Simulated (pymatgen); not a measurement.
# Powder pattern of Sr₃Ru₂O₇

Sr₃Ru₂O₇ is tetragonal, space group I4/mmm (No. 139). The X-ray powder pattern was calculated from the crystal structure from 5° to 70° for Cu Kα₁ radiation (1.5406 Å) (kinematic theory, neutral, spherical atoms, B factors of 0.4 to 0.9 Å²). Lines under 1 % of the strongest are left out.

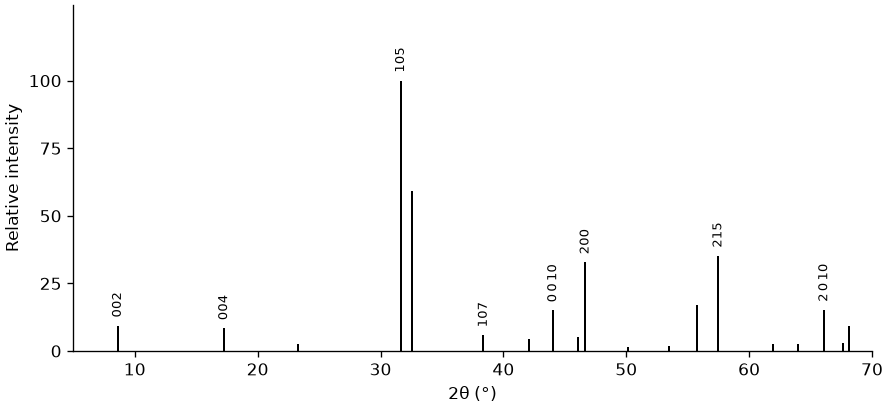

**What d belongs to the highest line, at 2θ = 31.64°?** d = λ / (2 sin θ) = 1.5406 / (2 × sin 15.820°) = 2.826 Å; the planes are (105).

**Where would the line at 32.52° stand with Co Kα radiation (1.79026 Å)?** The spacing stays at 2.751 Å, so sin θ = 1.79026 / (2 × 2.751) = 0.3254 and 2θ = 38.0°.

**(110) stands at 32.52° and (0 0 10) at 44.02°. What are a and c of this tetragonal cell?** (110) gives a = d√(h² + k²) = 2.751 × 1.414 = 3.89 Å; (0 0 10) gives c = 10d = 10 × 2.055 = 20.55 Å.

The run (pymatgen, X-ray powder pattern, Sr3Ru2O7) took 1.3 s on 1 thread of Arm Neoverse V2, shared host.
